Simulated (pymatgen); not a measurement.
# X-ray and neutron powder patterns of NaCuSO₄F

NaCuSO₄F (space group C2/c, No. 15); a = 7.194 Å, b = 8.572 Å, c = 6.955 Å and β = 109.5° (computed by DFT). The two patterns below are simulations from the same structure, for Cu Kα radiation (1.5418 Å) and neutrons of 1.225 Å (without magnetic scattering). The axis Q = 4π sin θ/λ doesn’t depend on the wavelength, so lines of the same planes stand at the same place.

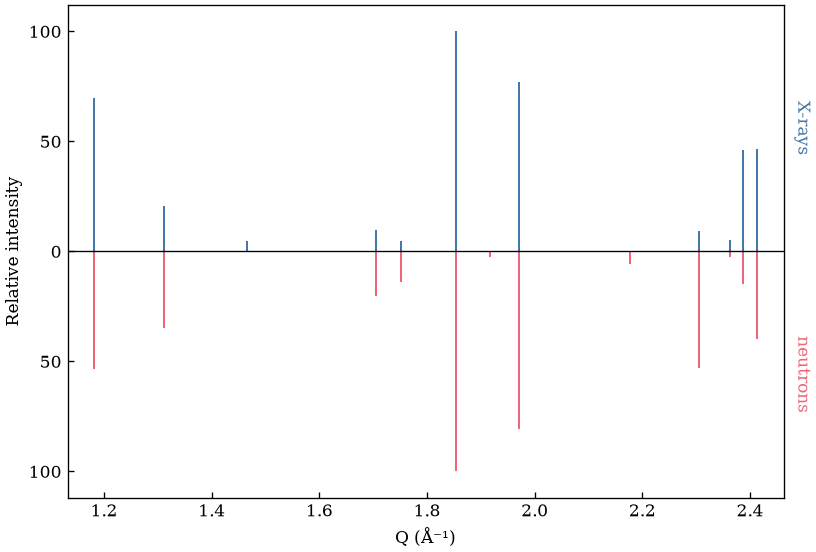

(200), at d = 3.391 Å, is the strongest line with both in the range shown. (221̄) goes from 9 % with X-rays to 53 % with neutrons. (130) goes from 46 % with X-rays to 15 % with neutrons. X-rays scatter from electrons, so Cu with 29 of them outweighs O with 8, and the atoms' scattering falls off towards high Q. Neutrons scatter from nuclei, without such a fall-off, and with scattering lengths that have nothing to do with the number of electrons: 7.7 fm for Cu, 2.8 fm for S, 3.6 fm for Na, 5.7 fm for F and 5.8 fm for O. The X-ray pattern was computed with the atoms at rest, the neutron pattern with B factors of 0.6 to 0.8 Å². Both patterns are scaled to their strongest line in the range shown; lines under about 2 % are missing. The structure is taken as given: this run doesn't tell whether it is the form that the compound takes at room conditions.

What the underlying runs cost (pymatgen, NaCuSO4F), all on 1 thread of Arm Neoverse V1, shared host:

| run | wall time |
| --- | --- |
| X-ray powder pattern | 1.6 s |
| neutron powder pattern | 1.6 s |
